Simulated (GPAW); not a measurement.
# BePd (Pm-3m): the Be K absorption edge

What does one-electron theory with a core hole give for the Be K edge of BePd (Pm-3m)?

Calculated with GPAW 26.7.0; X-ray absorption from dipole matrix elements to empty bands, plane-wave PAW LDA.

### 1. Starting point

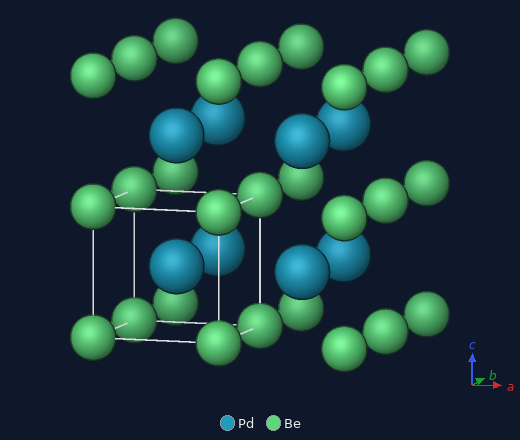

The starting structure, seen slightly off an axis (palladium blue, beryllium green). 2×2×2 cells are drawn. Some periodic images of atoms are drawn too.

As a file:

```
Pd Be
1.0
     2.81300    0.00000    0.00000
     0.00000    2.81300    0.00000
     0.00000    0.00000    2.81300
Pd Be
1 1
Direct
  0.50000 0.50000 0.50000
  0.00000 0.00000 0.00000
```

### 2. Ground state of the crystal

The ground state comes first: it tells whether the system has a gap, which decides how the excited electron is treated.

File scf.py:

```python
import numpy as np
from ase import Atoms
from ase.parallel import parprint, paropen
from gpaw import GPAW, PW, FermiDirac, Mixer, MixerDif, setup_paths
from gpaw.test import gen
setup_paths.insert(0, '.')
gen('Be', name='nch1s', xcname='LDA', corehole=(1, 0, 0), write_xml=True)
from gpaw.mpi import world
world.barrier()

atoms = Atoms('PdBe',
    cell=[[2.813, 0, 0],
     [0, 2.813, 0],
     [0, 0, 2.813]],
    scaled_positions=[[0.5, 0.5, 0.5],
     [0, 0, 0]],
    pbc=True)
atoms.calc = calc = GPAW(legacy_gpaw=True, mode=PW(430, force_complex_dtype=True), xc='LDA', setups={1: 'nch1s'},
    kpts={'size': (9, 9, 9), 'gamma': True}, occupations=FermiDirac(0.05),
    charge=0, mixer=Mixer(0.1, 5, 50), maxiter=150,
    convergence={'density': 0.0001, 'eigenstates': 1e-6}, txt='scf.txt')
energy = atoms.get_potential_energy() + calc.get_reference_energy()
ef = calc.get_fermi_level()
out = dict(energy=energy, fermi=ef, forces=atoms.get_forces().tolist())
parprint(f'all-electron energy {energy:.4f} eV, Fermi level {ef:.4f} eV')
ev = np.array([[calc.get_eigenvalues(k, s) for k in range(len(calc.get_ibz_k_points()))] for s in range(calc.get_number_of_spins())])
out['homo'], out['lumo'], out['counts'] = ev[ev < ef].max(), ev[ev > ef].min(), sorted(set((ev < ef).sum((0, 2)).tolist()))
out['filled'] = (ev[:, 0] < ef).sum(1).tolist()
import json
with paropen('out.json', 'w') as f:
    json.dump(out, f)
```

Launch:

```sh
> OMP_NUM_THREADS=1 mpirun -n 4 gpaw python scf.py
```

Numbers of over 12 decimals in the logs are rounded to 6 here.

The program printed:

```text
Input parameters:
  convergence: {density: 0.0001,
                eigenstates: 1e-06}
  kpts: {gamma: True,
         size: (9, 9, 9)}
  maxiter: 150
  mixer: {backend: pulay,
          beta: 0.1,
          method: separate,
          nmaxold: 5,
          weight: 50}
  mode: {ecut: 430.0,
         force_complex_dtype: True,
         name: pw}
  occupations: {fixmagmom: False,
                name: fermi-dirac,
                width: 0.05}
  setups: {1: nch1s}

Initialize ...

[... PAW data sets ...]

Reference energy: -137491.266546  # eV

Spin-paired calculation

[... convergence settings ...]
Symmetries present (total): 48
  [... symmetry matrices ...]

729 k-points: 9 x 9 x 9 Monkhorst-Pack grid
35 k-points in the irreducible part of the Brillouin zone
       k-points in crystal coordinates                weights
   0:     0.00000000    0.00000000    0.00000000          1/729
   1:     0.11111111    0.00000000    0.00000000          6/729
   2:     0.11111111    0.11111111    0.00000000         12/729
   3:     0.11111111    0.11111111    0.11111111          8/729
   4:     0.22222222    0.00000000    0.00000000          6/729
   5:     0.22222222    0.11111111    0.00000000         24/729
   6:     0.22222222    0.11111111    0.11111111         24/729
   7:     0.22222222    0.22222222    0.00000000         12/729
   8:     0.22222222    0.22222222    0.11111111         24/729
   9:     0.22222222    0.22222222    0.22222222          8/729
          ...
  34:     0.44444444    0.44444444    0.44444444          8/729

Wave functions: Plane wave expansion
  Cutoff energy: 430.000 eV
  Number of coefficients (min, max): 445, 461
  Pulay-stress correction: 0.000000 eV/Ang^3 (de/decut=0.000000)
  Using FFTW library
  Wavefunction extrapolation:
    Improved wavefunction reuse through dual PAW basis

Occupation numbers: Fermi-Dirac:
  width: 0.0500  # eV

Eigensolver
   Davidson(niter=2)

Densities:
  Coarse grid: 14*14*14 grid
  Fine grid: 28*28*28 grid
  Total Charge: 0.000000

Density mixing:
  Method: separate
  Backend: pulay
  Linear mixing parameter: 0.1
  old densities: 5
  Width of damping distribution: 1.1
  Damping of long wavelength oscillations: 50

[... Hamiltonian set-up ...]
Number of atoms: 2
Number of atomic orbitals: 16
Number of bands in calculation: 15
Number of valence electrons: 18
Bands to converge: occupied

... initialized

Initializing position-dependent things.

Density initialized from atomic densities
Creating initial wave functions:
  15 bands from LCAO basis set

Positions:
   0 Pd     1.406500    1.406500    1.406500    ( 0.0000,  0.0000,  0.0000)
   1 Be     0.000000    0.000000    0.000000    ( 0.0000,  0.0000,  0.0000)

Unit cell:
           periodic     x           y           z      points  spacing
  1. axis:    yes    2.813000    0.000000    0.000000    14     0.2009
  2. axis:    yes    0.000000    2.813000    0.000000    14     0.2009
  3. axis:    yes    0.000000    0.000000    2.813000    14     0.2009

  Lengths:   2.813000   2.813000   2.813000
  Angles:   90.000000  90.000000  90.000000

Effective grid spacing dv^(1/3) = 0.2009

iter:   1   -14.179861
iter:   2   -12.037641   -1.36  -0.98
iter:   3   -10.739391   -0.71  -1.16
iter:   4   -10.713630   -3.13  -1.86
iter:   5   -10.685529   -2.41  -1.86
iter:   6   -10.655582   -2.74  -2.16
iter:   7   -10.656735   -4.23  -2.92
iter:   8   -10.655213c  -4.01  -2.74
iter:   9   -10.655225c  -4.61  -3.31
iter:  10   -10.655222c  -5.86  -3.37
iter:  11   -10.655204c  -4.95  -3.40
iter:  12   -10.655209c  -5.53  -3.78
iter:  13   -10.655201c  -6.49c -3.63
iter:  14   -10.655200c  -7.34c -4.02c

Converged after 14 iterations.

Dipole moment: (-0.000000, 0.000000, 0.000000) |e|*Ang

Energy contributions relative to reference atoms: (reference = -137491.266546)

Kinetic:         -2.329143
Potential:       -1.600112
External:        +0.000000
XC:              -6.618513
Entropy (-ST):   -0.007185
Local:           -0.103839
SIC:             +0.000000
--------------------------
Free energy:    -10.658792
Extrapolated:   -10.655200

Showing only first 2 kpts
 Kpt  Band  Eigenvalues  Occupancy
  0     7      7.27910    2.00000
  0     8      7.27910    2.00000
  0     9     14.89613    0.00000
  0    10     14.89613    0.00000

  1     7      7.05053    2.00000
  1     8      7.29600    2.00000
  1     9     14.05373    0.00000
  1    10     15.34237    0.00000

Fermi level: 9.67400

No gap
No difference between direct/indirect transitions

Forces in eV/Ang:
  0 Pd    0.00000    0.00000    0.00000
  1 Be   -0.00000   -0.00000    0.00000
Scalar-relativistic atomic LDA calculation for Be (Beryllium, Z=4)
Core hole in 1s state (1s occupation: 2.0)
300 radial gridpoints.
|------------------------------------------------|
|------------------------------------------------|
[... the atom generator's iteration count ...]

Energy contributions:
-------------------------
Kinetic:      +14.316614
XC:            -2.514724
Potential:    -26.251299
-------------------------
Total:        -14.449409

state      eigenvalue         ekin         rmax
-----------------------------------------------
1s^2.0 :    -3.856640     6.590816        0.269
2s^2.0 :    -0.205785     0.567491        2.042
2p^0.0 :    -0.077135     0.368156        2.282
-----------------------------------------------
(units: Bohr and Hartree)

Generating PAW setup
Kinetic energy of the core from tauc = 13.184401
Cutoffs:
rc(s)=1.500
rc(p)=1.500
rc(d)=1.500
rc(vbar)=1.350
rc(comp)=1.500
rc(nct)=1.500

Kinetic energy of the core states: 13.181632
Charge: 0.0
Core electrons: 2.0
Valence electrons: 2.0
Pseudo-core charge: 0.147398
Shape function alpha=4.444
Pseudo-electron charge 2.143853
state    eigenvalue         norm
--------------------------------
2s(2) :    -0.205785     0.998227
*s    :     0.794215
2p(0) :    -0.077135     0.989984
*p    :     0.922865
*d    :     0.000000
--------------------------------

Diagonalizing with gridspacing h=0.050

state   all-electron     PAW
-------------------------------
2s:      -0.205785    -0.205855
2p:      -0.077135    -0.077225
*d:                    0.040062
*f:                    0.071942
-------------------------------
all-electron energy -137501.9217 eV, Fermi level 9.6740 eV
```

The job ended after 3.5 s (4 MPI ranks of AMD EPYC 9R14 (Zen 4), shared host; peak memory 0.16 GiB).

The mesh shows no gap, so the system is treated as a metal and the core electron is put at the Fermi level (neutral cell).

### 3. Spectrum without a core hole, Be atom 2

Without a hole the spectrum is the empty density of states of the right symmetry on the absorber, weighted by matrix elements. It needs only the small cell and serves as the baseline. The data set with a hole of occupation 0 only carries the core orbital.

The absorber has 8 Pd at 2.44 Å and 6 Be at 2.81 Å (cube and octahedron, as in bcc, site symmetry m-3m).

File xas.py:

```python
import numpy as np
from ase import Atoms
from ase.parallel import parprint, paropen
from gpaw import GPAW, PW, FermiDirac, Mixer, MixerDif, setup_paths
from gpaw.test import gen
setup_paths.insert(0, '.')
gen('Be', name='nch1s', xcname='LDA', corehole=(1, 0, 0), write_xml=True)
from gpaw.mpi import world
world.barrier()

atoms = Atoms('PdBe',
    cell=[[2.813, 0, 0],
     [0, 2.813, 0],
     [0, 0, 2.813]],
    scaled_positions=[[0.5, 0.5, 0.5],
     [0, 0, 0]],
    pbc=True)
atoms.calc = calc = GPAW(legacy_gpaw=True, mode=PW(430, force_complex_dtype=True), xc='LDA', setups={1: 'nch1s'},
    kpts={'size': (12, 12, 12), 'gamma': True}, occupations=FermiDirac(0.1),
    charge=0, mixer=Mixer(0.1, 5, 50), maxiter=150,
    convergence={'density': 0.0001, 'eigenstates': 1e-6}, txt='scf.txt')
energy = atoms.get_potential_energy() + calc.get_reference_energy()
ef = calc.get_fermi_level()
out = dict(energy=energy, fermi=ef, forces=atoms.get_forces().tolist())
parprint(f'all-electron energy {energy:.4f} eV, Fermi level {ef:.4f} eV')
ev = np.array([[calc.get_eigenvalues(k, s) for k in range(len(calc.get_ibz_k_points()))] for s in range(calc.get_number_of_spins())])
out['homo'], out['lumo'], out['counts'] = ev[ev < ef].max(), ev[ev > ef].min(), sorted(set((ev < ef).sum((0, 2)).tolist()))
out['filled'] = (ev[:, 0] < ef).sum(1).tolist()

from ase.units import Ha
from gpaw.xas import dipole_matrix_elements
nb = int(calc.get_number_of_electrons() / 2) + 22
top = nb
nscf = calc.fixed_density(kpts={'size': (11, 11, 11), 'gamma': True},
    convergence={'eigenstates': 1.0}, txt='nscf.txt')
nscf.diagonalize_full_hamiltonian(nbands=nb)
cell = atoms.cell.array
ops = [cell.T @ U.T @ np.linalg.inv(cell.T) for U in nscf.wfs.kd.symmetry.op_scc]
E = np.arange(-25, 34, 0.1)
fwhm = np.interp(E, [4, 25], [0.9, 3.5])
Y, X, zero, highest = 0, 0, 1e9, 1e9
for spin in range(nscf.get_number_of_spins()):
    wfs = nscf.wfs
    mine = wfs.bd.get_slice()  # this rank's bands
    A = dipole_matrix_elements(wfs.setups[1])
    eps = np.zeros((wfs.kd.nibzkpts, nb))
    d = np.zeros((3, A.shape[1], wfs.kd.nibzkpts, nb), complex)
    for kpt in wfs.kpt_u:
        if kpt.s == spin and 1 in kpt.P_ani:
            eps[kpt.k, mine] = kpt.eps_n * Ha
            d[:, :, kpt.k, mine] = (kpt.weight * wfs.nspins / 2) ** 0.5 * np.inner(A, kpt.P_ani[1])
    world.sum(eps)
    world.sum(d)
    T = np.einsum('amkn,bmkn->abkn', d, d.conj()).real
    T = sum(np.einsum('ai,ijkn,bj->abkn', R, T, R) for R in ops) / len(ops)
    empty = eps > ef
    zero, highest = min(zero, eps[empty].min()), min(highest, eps[:, top - 1].min())
    lines = [(eps, T, empty)] if spin == 0 else lines + [(eps, T, empty)]
for eps, T, empty in lines:
    f = np.einsum('aakn->akn', T).reshape(3, -1)
    x = eps.ravel() - zero
    w = np.interp(x, E, fwhm) / 2.35482
    g = np.exp(-0.5 * ((E[:, None] - x) / w) ** 2) / (w * (2 * np.pi) ** 0.5)
    Y = Y + (f * empty.ravel()) @ g.T
    X = X + (f * ~empty.ravel()) @ g.T
out.update(E=E.round(2).tolist(), xas=Y.tolist(), xes=X.tolist(), zero=zero, valid=highest - zero, nk=len(eps), nb=nb)
for i in range(0, len(E), 10):
    parprint(f'{E[i]:7.2f}', *(f'{v:10.3e}' for v in Y[:, i]))
import json
with paropen('out.json', 'w') as f:
    json.dump(out, f)
```

Launch:

```sh
> OMP_NUM_THREADS=1 mpirun -n 4 gpaw python xas.py
```

The program printed:

```text
Input parameters:
  convergence: {density: 0.0001,
                eigenstates: 1e-06}
  kpts: {gamma: True,
         size: (12, 12, 12)}
  maxiter: 150
  mixer: {backend: pulay,
          beta: 0.1,
          method: separate,
          nmaxold: 5,
          weight: 50}
  mode: {ecut: 430.0,
         force_complex_dtype: True,
         name: pw}
  occupations: {fixmagmom: False,
                name: fermi-dirac,
[...]
*p    :     0.922865
*d    :     0.000000
--------------------------------

Diagonalizing with gridspacing h=0.050

state   all-electron     PAW
-------------------------------
2s:      -0.205785    -0.205855
2p:      -0.077135    -0.077225
*d:                    0.040062
*f:                    0.071942
-------------------------------
all-electron energy -137501.9241 eV, Fermi level 9.5887 eV
[...]
32.00  8.590e-04  8.590e-04  8.590e-04
  33.00  8.625e-04  8.625e-04  8.625e-04
[key lines of the parts left out:]
Converged after 12 iterations.
Dipole moment: (0.000000, 0.000000, 0.000000) |e|*Ang
Free energy:    -10.670495
Fermi level: 9.58871
```

It took 6 s on 4 MPI ranks; peak memory 0.2 GiB; 23 s of CPU time.

The Be K spectrum, Be atom 2, no core hole (energy from the lowest empty level; intensity scaled to a mean of 1 over the first 20 eV):

| E (eV) | intensity |
| --- | --- |
| -2.0 | 0.00 |
| -0.5 | 0.08 |
| 1.0 | 0.60 |
| 2.5 | 0.54 |
| 4.0 | 0.33 |
| 5.5 | 1.08 |
| 7.0 | 2.18 |
| 8.5 | 2.74 |
| 10.0 | 1.04 |
| 11.5 | 0.52 |
| 13.0 | 0.59 |
| 14.5 | 0.76 |
| 16.0 | 0.98 |
| 17.5 | 1.00 |
| 19.0 | 0.85 |
| 20.5 | 0.71 |
| 22.0 | 0.68 |
| 23.5 | 0.67 |
| 25.0 | 0.67 |
| 26.5 | 0.80 |
| 28.0 | 0.98 |
| 29.5 | 0.93 |
| 31.0 | 0.74 |

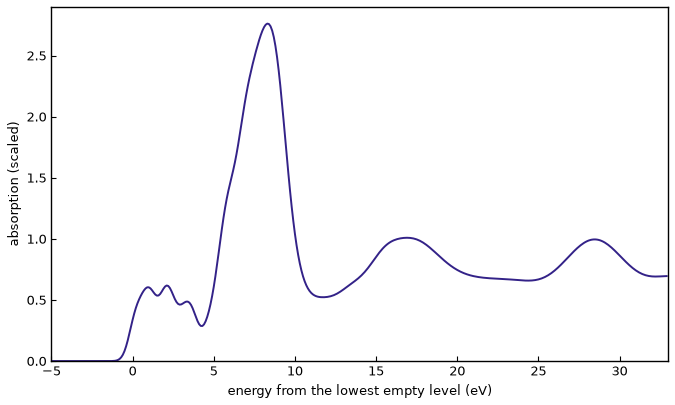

The Be K edge, Be atom 2, no core hole: main maxima at 2.1, 8.3 and 16.9 eV.

Main maxima below 24 eV (height): 1.0 eV (0.60), 2.1 eV (0.62), 8.3 eV (2.76) and 16.9 eV (1.01). A K edge sees empty p states on the absorber.

The same matrix elements for filled bands give the Be K emission of Be atom 2 (ground-state approximation; energy from the lowest empty level, largest value 1):

| E (eV) | emission |
| --- | --- |
| -24.0 | 0.00 |
| -22.5 | 0.00 |
| -21.0 | 0.00 |
| -19.5 | 0.00 |
| -18.0 | 0.00 |
| -16.5 | 0.00 |
| -15.0 | 0.00 |
| -13.5 | 0.00 |
| -12.0 | 0.00 |
| -10.5 | 0.00 |
| -9.0 | 0.02 |
| -7.5 | 0.16 |
| -6.0 | 0.58 |
| -4.5 | 0.68 |
| -3.0 | 0.56 |
| -1.5 | 0.33 |
| 0.0 | 0.18 |
| 1.5 | 0.00 |
| 3.0 | 0.00 |

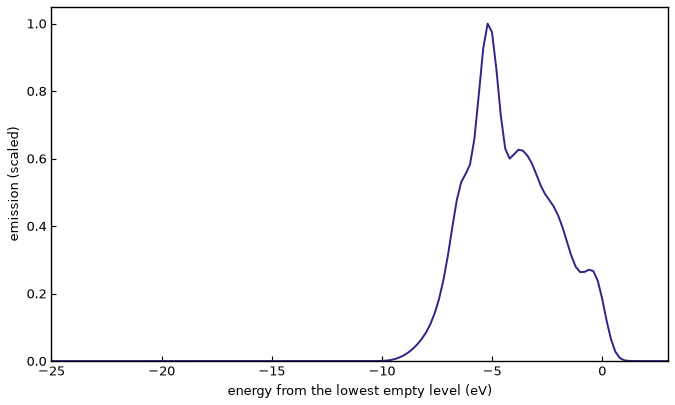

X-ray emission from the filled bands.

Emission maxima: -5.2 eV (1.00).

### 4. Reference energy of the supercell

The photon energy needs a difference of total energies, so the cell and mesh of the coming hole run are first run without a hole.

Edit scf.py of step 2 so:

```diff
@@ -10,11 +10,25 @@
 
-atoms = Atoms('PdBe',
-    cell=[[2.813, 0, 0],
-     [0, 2.813, 0],
-     [0, 0, 2.813]],
-    scaled_positions=[[0.5, 0.5, 0.5],
-     [0, 0, 0]],
+atoms = Atoms('Pd8Be8',
+    cell=[[5.626, 0, 0],
+     [0, 5.626, 0],
+     [0, 0, 5.626]],
+    scaled_positions=[[0.25, 0.25, 0.25],
+     [0.25, 0.25, 0.75],
+     [0.25, 0.75, 0.25],
+     [0.75, 0.25, 0.25],
+     [0.25, 0.75, 0.75],
+     [0.75, 0.25, 0.75],
+     [0.75, 0.75, 0.25],
+     [0.75, 0.75, 0.75],
+     [0, 0, 0],
+     [0, 0, 0.5],
+     [0, 0.5, 0],
+     [0.5, 0, 0],
+     [0, 0.5, 0.5],
+     [0.5, 0, 0.5],
+     [0.5, 0.5, 0],
+     [0.5, 0.5, 0.5]],
     pbc=True)
-atoms.calc = calc = GPAW(legacy_gpaw=True, mode=PW(430, force_complex_dtype=True), xc='LDA', setups={1: 'nch1s'},
-    kpts={'size': (9, 9, 9), 'gamma': True}, occupations=FermiDirac(0.05),
+atoms.calc = calc = GPAW(legacy_gpaw=True, mode=PW(430, force_complex_dtype=True), xc='LDA', setups={8: 'nch1s'},
+    kpts={'size': (5, 5, 5), 'gamma': True}, occupations=FermiDirac(0.1),
     charge=0, mixer=Mixer(0.1, 5, 50), maxiter=150,
```

Launch:

```sh
> OMP_NUM_THREADS=1 mpirun -n 4 gpaw python scf.py
```

The program printed:

```text
Input parameters:
  convergence: {density: 0.0001,
                eigenstates: 1e-06}
  kpts: {gamma: True,
         size: (5, 5, 5)}
  maxiter: 150
  mixer: {backend: pulay,
          beta: 0.1,
          method: separate,
          nmaxold: 5,
          weight: 50}
  mode: {ecut: 430.0,
         force_complex_dtype: True,
         name: pw}
  occupations: {fixmagmom: False,
                name: fermi-dirac,
[...]
2s(2) :    -0.205785     0.998227
*s    :     0.794215
2p(0) :    -0.077135     0.989984
*p    :     0.922865
*d    :     0.000000
--------------------------------

Diagonalizing with gridspacing h=0.050

state   all-electron     PAW
-------------------------------
2s:      -0.205785    -0.205855
2p:      -0.077135    -0.077225
*d:                    0.040062
*f:                    0.071942
-------------------------------
all-electron energy -1100015.2388 eV, Fermi level 9.6081 eV
[key lines of the parts left out:]
Converged after 18 iterations.
Dipole moment: (0.000000, 0.000000, -0.000000) |e|*Ang
Free energy:    -85.189847
Fermi level: 9.60810
```

Elapsed: 22 s, on 4 MPI ranks; peak memory 0.24 GiB.

Reference energy: -1100015.239 eV with the cores included.

(Part 1 of 3 ends here.)

[Banner, clock and machine lines of the logs are left out without a mark of their own.]

[Logs are printed without paths, hosts, clocks, repeated set-up lines and the standing remarks that a program may print on its own settings, such as how far it seeks lower states.]

[Hosts, paths, dates, database ids (printed as entryN), source tags and the programs' standing remarks are cut or masked in the printed files.]

[Lists of maxima count a maximum above −3 eV only where it reaches 4 % of the highest in the window and stands out from its surroundings by 2 % of it (1.5 % where it reaches 55 %); shoulders and weaker maxima are passed over, and of the rest the first, up to two pre-edge ones and the few strongest are named.]
